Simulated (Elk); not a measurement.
# BAs: ε₂ on two meshes of k-points

BAs (space group F4̄3m, No. 216), a = 4.777 Å. Two runs with PBEsol in Elk differ in the mesh of k-points alone. The plot shows ε₂, with Lorentzian lines of 0.20 eV full width.

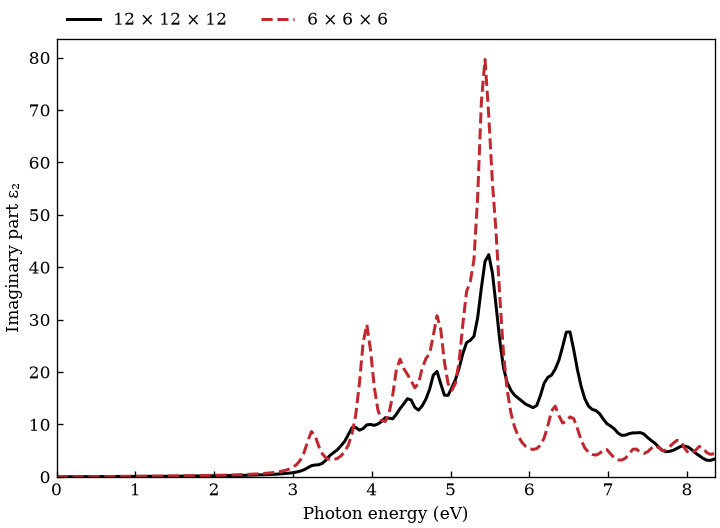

The two curves differ by up to 48 % of the tallest peak. The coarse mesh has peaks at 3.9, 4.8 and 5.4 eV where the fine one gives less than two thirds of the height. With few points each transition shows as a line of its own, so such peaks belong largely to the sampling, not to the crystal. The finer curve still shows ripples too, so it isn't settled either. The dielectric constant ε∞ changes as well, from 11.80 to 10.27.

Values given without a source come from calculations.

Measured cost of this study's runs, whether or not they are used above (Elk, PBEsol, LAPW, BAs, 2 atoms), all on 4 threads of Arm Neoverse V2, shared host:

| run | k-mesh | wall time |
| --- | --- | --- |
| SCF | 12×12×12 | 17 s |
| independent-particle spectrum | 12×12×12 | 1.3 s |
| SCF | 6×6×6 | 4 s |
| independent-particle spectrum | 6×6×6 | 0.32 s |

Each time is that of one step. Some steps read the files of earlier runs, which need not all be listed here.
